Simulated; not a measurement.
**Run report: Co, field-gradient calculation**

- system: Co (P-1, 2 atoms in the cell)
- method: DFT, PBE, PAW with the program's default frozen-core files, scalar-relativistic, spin-polarised

The structure derives from an entry of the Crystallography Open Database. It belongs to a series of runs on one base structure; here: equal xy, yz and zx shear strains of -1 %, PAW files. Figures and captions count atoms from 1; the log counts them from 0 in places.

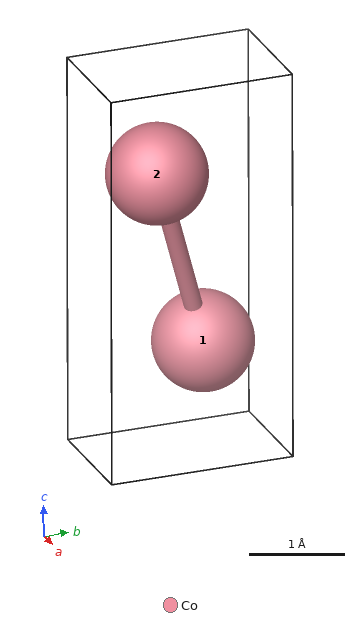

*The input geometry (ball-and-stick view of the cell of the calculation, seen slightly off an axis; atoms are numbered from 1 in the order of the input).*

**Summary**

```json
{"quantity": "outcome", "value": "converged"}
{"quantity": "space group (tolerance 0.01 Å)", "value": "P-1 (2)"}
{"quantity": "electrons treated", "value": "34"}
{"quantity": "free energy", "value": "−10252.2922 eV"}
{"quantity": "Fermi energy", "value": "17.925 eV"}
{"quantity": "net moment of the cell", "value": "3.29 μB"}
{"quantity": "integrated absolute moment", "value": "3.64 μB"}
{"quantity": "pressure", "value": "−6.60 GPa"}
{"quantity": "field gradient V_zz (10²¹ V/m²)", "value": "Co −0.32, Co −0.32"}
{"quantity": "largest force (length of the vector)", "value": "0.024 eV/Å"}
{"quantity": "hardware", "value": "1 thread of Intel Xeon (Granite Rapids), 64 GiB of memory available, shared host"}
{"quantity": "wall time", "value": "83 s"}
{"quantity": "peak memory", "value": "1.5 GiB"}
```

**Remarks**

The cell is under a tension of 6.6 GPa at this level, so it is not at its equilibrium volume.

**Input file**
```yaml
crystal:
  lattice:
    - [2.5190008694, -0.0125950044, -0.0125950044]
    - [-1.2704080284, 2.1878162473, -0.0046100916]
    - [-0.020455, -0.020455, 4.091]
  atoms:
    - { symbol: Co, position: [0.3333333333, 0.6666666667, 0.25], spin: 2.0 }
    - { symbol: Co, position: [0.6666666667, 0.3333333333, 0.75], spin: 2.0 }
magnetization:
  spin_polarized: true
kpoints:
  mp_grid: { grid: [19, 19, 10] }
scf:
  occupations: { method: fermi_dirac, width: 0.05 }
hamiltonian:
  xc: pbe
  pseudopotentials: { kind: paw }
output:
  forces: true
  stress: true
  eigenvalues: true
  efg: { contact_densities: true }
  write_density: true
  write_potential: true
  elf: true
  volumetric_format: npy
```

Command:
```bash
dft run input.yaml --threads 1 --pin off --max-ram 3072MiB --backend cpu --events-out ev --progress --plain --runs-dir out
```

**Log**
```
Engine: dft, x86_64-unknown-linux-gnu
Pseudopotentials: kind: paw
Pseudopotential: Co, paw, valence charge 17, recommended cutoff 420 eV (normal), Co.paw
Functional definition: PBE
  parameter kappa = 0.804
  parameter beta = 0.06672455060314922
  exchange = pbe_x(kappa = kappa, mu = beta*pi^2/3)
  correlation = pbe_c(beta = beta)
Crystal: 2 atoms, lattice volume = 22.479 Å³
Basis set: ecut = 420 eV, 433 PW (Γ), exchange–correlation on 36×36×60 points (8 copies of the dense FFT grid, shifted against one another)
Bands: 23, of which v1, the nominal top of the filled ones, is band 17 counted from 1 (16 counted from 0)
Symmetry: 2 space group operations
Space group: P-1 (ITA 2), of the structure as read, at distance tolerance 2.8e-5 Å
Magnetic group: BNS 2.4 (UNI 4), of the structure as read, at distance tolerance 2.8e-5 Å
k-points: 1806 of 3610
Non-local potential: Co, projectors of the file, l = 0: 3, l = 1: 2, l = 2: 3, l = 3: 1
PAW form: soft (Blöchl's): semilocal exchange-correlation on the pseudo side does not see the compensation charge
PAW one-centre angular grid: Co, 590 points (default); XC on 64 Gauss nodes
Initial density: superposition of atomic densities (chi_scale 0.1, normalization cell)
Starting moments: Σ|m| = 4 μB on 2 of 2 sites
Initial wavefunctions: pseudopotential atomic-orbital guess
Functional: x = pbe(κ = 0.804, μ = 0.2195149727645171), c = pbe(β = 0.06672455060314922)
SCF iter   1: F=—  HF=-10251.683937 eV  |F-HF|=—  |Δ(HF+E_count)|=         —  Δρ=7.78e-2 (↑5.04e-2 ↓7.78e-2)  dr2=2.08e0  dr2_m=6.57e-2  M=3.513 μB ∫|m|=3.673 μB  β_m=0.30  ethr=3.10e-3  ⟨swp⟩=5.5  Hψ=312739  notcnv=0
Mixer restart at iter 1: flushing history
preconditioner: auto → none  [metal: Δε(μ)=0.001 eV  Ē_g=8.862 eV  σ=0.050 eV  W_gap=0.01  n_scr=8 (ndim 8)  ℏωp=33.2 eV  f_vac=0.000  D(μ)=1.70/eV (n_scr^D=22)  sad-step TF]
SCF iter   2: F=—  HF=-10251.057069 eV  |F-HF|=—  |Δ(HF+E_count)|=   6.27e-1  Δρ=2.85e-2 (↑1.11e-2 ↓2.85e-2)  dr2=1.37e-1  dr2_m=5.62e-2  M=3.501 μB ∫|m|=3.709 μB  β_m=0.35  ethr=3.10e-3  ⟨swp⟩=2.5  Hψ=152067  notcnv=0  defer=1794
SCF iter   3: F=—  HF=-10251.562629 eV  |F-HF|=—  |Δ(HF+E_count)|=   5.06e-1  Δρ=1.60e-2 (↑1.60e-2 ↓7.17e-3)  dr2=1.75e-2  dr2_m=1.96e-2  M=3.443 μB ∫|m|=3.699 μB  β_m=0.54  ethr=4.04e-4  ⟨swp⟩=2.3  Hψ=115983  notcnv=0  defer=1794
SCF iter   4: F=—  HF=-10252.090126 eV  |F-HF|=—  |Δ(HF+E_count)|=   5.27e-1  Δρ=1.48e-2 (↑1.48e-2 ↓1.03e-2)  dr2=7.41e-2  dr2_m=3.29e-3  M=3.380 μB ∫|m|=3.677 μB  β_m=0.77  ethr=5.14e-5  ⟨swp⟩=2.1  Hψ=153160  notcnv=0  defer=1794
SCF iter   5: F=—  HF=-10252.283560 eV  |F-HF|=—  |Δ(HF+E_count)|=   1.93e-1  Δρ=1.85e-3 (↑1.38e-3 ↓1.85e-3)  dr2=7.17e-4  dr2_m=3.31e-4  M=3.316 μB ∫|m|=3.646 μB  β_m=0.89  ethr=5.14e-5  ⟨swp⟩=2.1  Hψ=165581  notcnv=0  defer=1784
SCF iter   6: F=—  HF=-10252.291816 eV  |F-HF|=—  |Δ(HF+E_count)|=   8.26e-3  Δρ=6.52e-4 (↑4.22e-4 ↓6.52e-4)  dr2=5.44e-5  dr2_m=4.79e-5  M=3.298 μB ∫|m|=3.640 μB  β_m=0.94  ethr=2.11e-6  ⟨swp⟩=2.3  Hψ=178985  notcnv=0  defer=1286
SCF iter   7: F=—  HF=-10252.292189 eV  |F-HF|=—  |Δ(HF+E_count)|=   3.72e-4  Δρ=9.72e-5 (↑5.96e-5 ↓9.72e-5)  dr2=8.55e-6  dr2_m=3.02e-7  M=3.293 μB ∫|m|=3.639 μB  β_m=0.73  ethr=1.60e-7  ⟨swp⟩=2.5  Hψ=134727  notcnv=0  defer=1286
SCF iter   8: F=—  HF=-10252.292187 eV  |F-HF|=—  |Δ(HF+E_count)|=   1.62e-6  Δρ=3.21e-5 (↑2.25e-5 ↓3.21e-5)  dr2=7.92e-7  dr2_m=1.97e-8  M=3.293 μB ∫|m|=3.639 μB  β_m=0.63  ethr=2.51e-8  ⟨swp⟩=2.0  Hψ=113371  notcnv=0  defer=1286
SCF iter   9: F=—  HF=-10252.292187 eV  |F-HF|=—  |Δ(HF+E_count)|=   1.75e-7  Δρ=7.94e-6 (↑3.87e-6 ↓7.94e-6)  dr2=1.77e-8  dr2_m=3.81e-9  M=3.293 μB ∫|m|=3.639 μB  β_m=0.78  ethr=2.33e-9  ⟨swp⟩=2.0  Hψ=110741  notcnv=0  defer=1286
SCF iter  10: F=-10252.292187 eV  HF=-10252.292187 eV  |F-HF|=2.31e-9  |Δ(HF+E_count)|=   5.96e-9  Δρ=4.23e-6 (↑1.49e-6 ↓4.23e-6)  dr2=4.09e-9  dr2_m=4.87e-10  M=3.293 μB ∫|m|=3.639 μB  ethr=5.21e-11  ⟨swp⟩=6.4  Hψ=466292  notcnv=0
SCF 1 converged in 10 iterations: F = -10252.292187 eV  dr2 = 4.09e-9
  greatest PAW one-centre occupation: 1.001 electrons in one spin orbital (limit 2), on the Co atom at site 1 (counted from 0), in its partial waves of l = 1
```

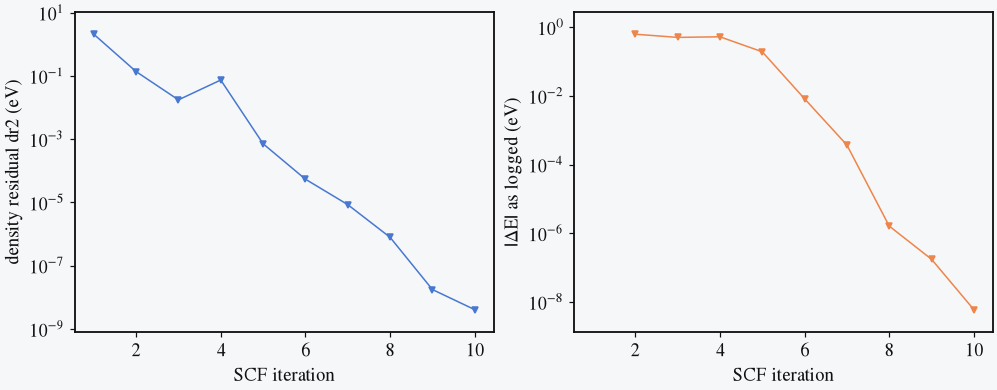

*Convergence of the self-consistent field: density residual dr2 and size of the energy change against the SCF iteration.*

The residual comes down, with one marked jump up, by a factor of about 4, at step 4.

```
SCF converged after 10 iterations
Magnetization: 3.2929 μB (18.6464 up, 15.3536 down)
Absolute magnetization: 3.6400 μB (∫|ρ↑−ρ↓|, with the PAW one-centre terms)
Spin contamination: 0.0609 ħ² per cell (⟨S²⟩ above its minimum at these occupations)
Per-site moments (μB) at R_I (Å): [(1.7266469795318211, 1.0271302750400337), (1.7266469795318216, 1.0271302750400337)]
Free energy (F): -10252.292187 eV
Harris-Foulkes:  -10252.292187 eV  (|F-HF|=2.31e-9)
Internal energy: -10252.276887 eV  (E = F + TS)
E sigma→0 (E₀):  -10252.284537 eV
Entropy (-TS):   -0.015300 eV (-7.650 meV/atom)
Fermi energy:    17.924854 eV
--- Per-component energies (eV) ---
  E_band       = -512.811522
  E_kinetic    = 905.095282
  E_local      = -5765.505450  (includes V_loc(G=0)·N_el)
  E_nonlocal   = 908.509985
  E_hartree    = 2412.518003
  E_xc         = -317.228276
  E_vxc        = -409.304291  (∫ρ·V_xc dr)
  E_paw        = -3030.157080  (= ΣΔE_a)
  E_vpaw       = -976.649470  (= ΣTr[D̂ρ^β])
  E_aug_tail   = 0.000160  (compensation charges beyond the density's cutoff)
  E_ewald      = -5365.509511
  E_smearing   = -0.015300  (= −TS)
  E_closure    = 0.000000  (closes the sum)
  Σ components = -10252.292187   (vs F -10252.292187, Δ=0.00e0)
--- Forces (eV/Å), atoms counted from 1 ---
  atom   1  Co     0.02362183     0.00005413     0.00145692
  atom   2  Co    -0.02362183    -0.00005413    -0.00145692
  max |Σ_I F_I| component: 0.00e0 eV/Å
--- Stress (GPa, compression-positive) ---
       -6.208795       1.023119       0.842652
        1.023119      -6.192691       0.842219
        0.842652       0.842220      -7.407836
  P = ⅓ Tr σ = -6.6031 GPa (-66.031 kbar)
--- PAW observables at the nuclei: V_zz in 10²¹ V/m², potentials from the cell's mean, atoms counted from 1 ---
  atom   1  Co V_zz =    -0.324937   η = 0.1370   by run symmetry: allowed
            electrostatic potential = -3392.125574 V   contact ρ = 114694.892477 e/Å³   contact ρ_s (e/Å³): all electrons -3.376941, valence +1.138883
  atom   2  Co V_zz =    -0.324937   η = 0.1370   by run symmetry: allowed
            electrostatic potential = -3392.125574 V   contact ρ = 114694.892477 e/Å³   contact ρ_s (e/Å³): all electrons -3.376941, valence +1.138883
--- Band table (eV; the first three rows and the last of 3612) ---
  k-point 0 ↑: bands = ["-78.1465", "-78.0984", "-41.5265", "-41.2788", "-41.2725", "-41.2470", "-41.2374", "-41.2231", "9.1000", "12.8852", "15.3107", "15.3112", "15.3987", "15.6091", "15.6836", "15.9797", "16.0001", "17.0179", "17.0332", "17.7167", "23.8432", "39.4340", "41.4131"]
  k-point 1 ↑: bands = ["-78.1453", "-78.0996", "-41.5196", "-41.2778", "-41.2715", "-41.2523", "-41.2384", "-41.2259", "9.1980", "12.8621", "15.2840", "15.2855", "15.3741", "15.5835", "15.6582", "16.0383", "16.0602", "17.0129", "17.0279", "17.3113", "24.4461", "39.4059", "41.4957"]
  k-point 2 ↑: bands = ["-78.1419", "-78.1030", "-41.4995", "-41.2749", "-41.2701", "-41.2685", "-41.2413", "-41.2317", "9.4879", "12.7628", "15.2131", "15.2380", "15.3266", "15.5145", "15.5897", "16.1830", "16.2064", "16.4571", "16.9919", "17.0080", "25.9175", "39.0676", "39.9758"]
  k-point 1805 ↓: bands = ["-75.9919", "-75.9749", "-39.4460", "-39.3983", "-39.3392", "-39.2880", "-39.2373", "-39.2200", "13.9252", "14.6307", "14.9881", "15.8866", "16.9032", "17.1885", "17.3313", "19.0326", "19.1165", "19.1532", "19.9389", "22.7582", "26.8165", "28.1313", "31.1529"]
```

**File rho_z.tsv**
```
# z_ang	rho[e/angstrom^3]	rho_spin[e/angstrom^3]
# format = dft-planar-average/11
# lattice	2.519000869	-0.012595004	-0.012595004
# lattice	-1.270408028	2.187816247	-0.004610092
# lattice	-0.020455000	-0.020455000	4.091000000
# sites	2
# site	27	-0.012385479	1.449232080	1.015478271
# site	27	1.240523320	0.705534163	3.058316633
0.000000	2.944707e-1	-1.137612e-2
0.136370	3.155425e-1	-6.896961e-3
0.272740	4.003174e-1	8.621738e-3
0.409110	6.046210e-1	3.863846e-2
0.545480	1.038122e0	9.140685e-2
0.681850	1.848951e0	1.864397e-1
0.818220	3.011112e0	3.302007e-1
0.954591	3.977829e0	4.559158e-1
1.090961	3.977831e0	4.559140e-1
1.227331	3.011120e0	3.301961e-1
1.363701	1.848964e0	1.864347e-1
1.500071	1.038133e0	9.140436e-2
1.636441	6.046236e-1	3.864039e-2
1.772811	4.003112e-1	8.627740e-3
1.909181	3.155309e-1	-6.888563e-3
2.045551	2.944576e-1	-1.136700e-2
2.181921	3.155309e-1	-6.888563e-3
2.318291	4.003112e-1	8.627740e-3
2.454661	6.046236e-1	3.864039e-2
2.591031	1.038133e0	9.140436e-2
2.727402	1.848964e0	1.864347e-1
2.863772	3.011120e0	3.301961e-1
3.000142	3.977831e0	4.559140e-1
3.136512	3.977829e0	4.559158e-1
3.272882	3.011112e0	3.302007e-1
3.409252	1.848951e0	1.864397e-1
3.545622	1.038122e0	9.140685e-2
3.681992	6.046210e-1	3.863846e-2
3.818362	4.003174e-1	8.621738e-3
3.954732	3.155425e-1	-6.896961e-3
```

**File v_z.tsv**
```
# z_ang	v_es[eV]	v_tot_up[eV]	v_tot_dn[eV]
# format = dft-planar-average/11
# xc	pbe
# density_cutoff_ev	1680
# datasets	Co=:simpson_from_first_knot:soft
# lattice	2.519000869	-0.012595004	-0.012595004
# lattice	-1.270408028	2.187816247	-0.004610092
# lattice	-0.020455000	-0.020455000	4.091000000
# sites	2
# site	27	-0.012385479	1.449232080	1.015478271
# site	27	1.240523320	0.705534163	3.058316633
0.000000	1.740459e1	7.059947e0	6.562079e0
0.136370	1.665156e1	6.109142e0	5.716664e0
0.272740	1.431462e1	3.167971e0	3.015413e0
0.409110	1.064251e1	-1.456720e0	-1.383501e0
0.545480	6.435316e0	-6.820736e0	-6.623354e0
0.681850	2.559618e0	-1.188986e1	-1.165967e1
0.818220	-3.528188e-1	-1.580648e1	-1.558361e1
0.954591	-1.909729e0	-1.793892e1	-1.772635e1
1.090961	-1.909709e0	-1.793892e1	-1.772638e1
1.227331	-3.527662e-1	-1.580649e1	-1.558371e1
1.363701	2.559676e0	-1.188991e1	-1.165986e1
1.500071	6.435339e0	-6.820866e0	-6.623633e0
1.636441	1.064246e1	-1.456932e0	-1.383810e0
1.772811	1.431450e1	3.167701e0	3.015141e0
1.909181	1.665137e1	6.108874e0	5.716577e0
2.045551	1.740438e1	7.059711e0	6.562166e0
2.181921	1.665137e1	6.108874e0	5.716577e0
2.318291	1.431450e1	3.167701e0	3.015141e0
2.454661	1.064246e1	-1.456932e0	-1.383810e0
2.591031	6.435339e0	-6.820866e0	-6.623633e0
2.727402	2.559676e0	-1.188991e1	-1.165986e1
2.863772	-3.527662e-1	-1.580649e1	-1.558371e1
3.000142	-1.909709e0	-1.793892e1	-1.772638e1
3.136512	-1.909729e0	-1.793892e1	-1.772635e1
3.272882	-3.528188e-1	-1.580648e1	-1.558361e1
3.409252	2.559618e0	-1.188986e1	-1.165967e1
3.545622	6.435316e0	-6.820736e0	-6.623354e0
3.681992	1.064251e1	-1.456720e0	-1.383501e0
3.818362	1.431462e1	3.167971e0	3.015413e0
3.954732	1.665156e1	6.109142e0	5.716664e0
```

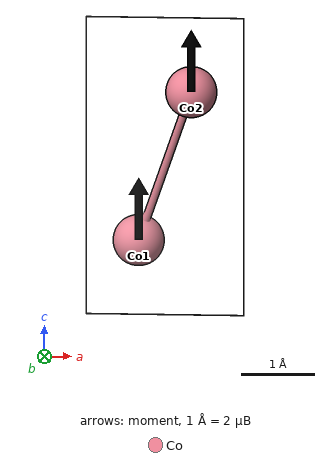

*Magnetic moments of the sites as black arrows (ball-and-stick view of the cell of the calculation, along the b axis; atoms are numbered from 1 in the order of the input); small moments hardly show. The run is collinear, so the axis drawn is arbitrary.*

Site moments: Co1, Co2 (1.73 μB). They are counted near the atoms and needn't add up to the moment of the cell.

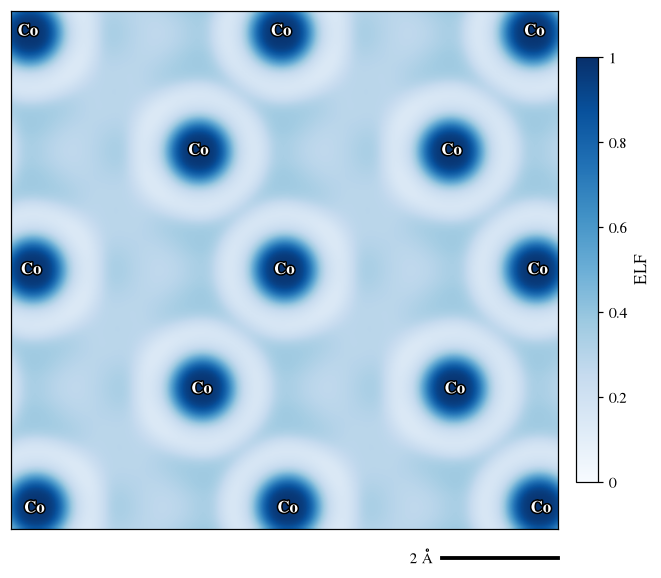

*ELF on the (010) plane of the conventional cell.*

Atoms in the plane: Co. Co–Co (2.49 Å): the ELF is about 0.25 at the midpoint (no localised pair between them). The strong features right at Co lie inside the PAW spheres (semicore, d or f shells) and say nothing about bonding. Core electrons are frozen (PAW), so the fields are smoothed inside the atomic spheres.

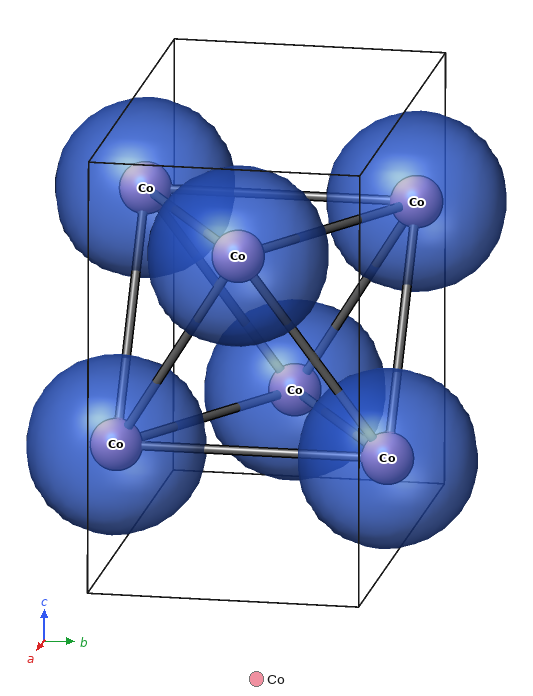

*Isosurfaces of the spin density at +0.1 (blue) and −0.1 e/Å³ (red), seen slightly off an axis. Sticks mark near contacts. The outline is the cell set on symmetry axes.*

The cell of the calculation (2 atoms) carries 3.3 μB net. Only one sign reaches the isovalue.
